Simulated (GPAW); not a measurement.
# MoS₂: electron bands

MoS₂, trigonal, space group R3m (No. 160), a = 3.160 Å and c = 18.450 Å. These bands were taken from a PBE calculation by GPAW (a plane-wave cutoff of 450 eV). Dots are the computed points. Zero is the top of the valence band.

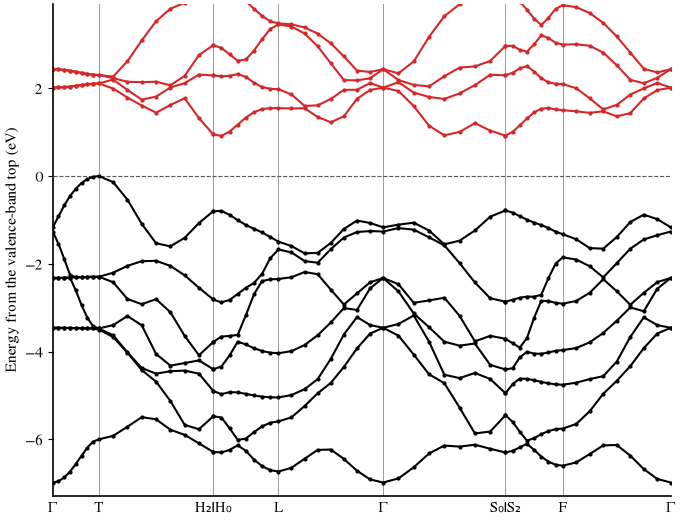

Along this path the valence-band top lies at T and the conduction-band bottom between H₀ and L (about 13 % of the way from H₀). That makes an indirect gap of 0.91 eV. Vertical transitions start at 1.70 eV, at S₀. Another minimum, between S₀ and Γ (about 50 % of the way from S₀), lies only 12 meV higher. The top valence bands (7 of them) reach down to −7.0 eV. Gaps from PBE tend to fall short of measured ones, often by a third or more. Spin–orbit coupling isn't included.

```
point  highest filled (eV)  lowest empty (eV)  difference (eV)
    Γ                −1.17               2.01             3.18
    T                 0.00               2.11             2.11
   H₂                −0.80               0.95             1.75
   H₀                −0.80               0.95             1.75
    L                −1.49               1.55             3.04
   S₀                −0.78               0.92             1.70
   S₂                −0.78               0.92             1.70
    F                −1.32               1.50             2.83
```

Wall times in the study that this comes from, which may hold more runs than are used here (GPAW, PBE, MoS2, 3 atoms, cutoff 450 eV), all on 4 MPI ranks of Arm Neoverse V1, shared host:

| run | k-mesh | wall time |
| --- | --- | --- |
| SCF | 8×8×8 | 19 s |
| bands | – | 15 s |

Each time is that of one step. Some steps read the files of earlier runs, which need not all be listed here.
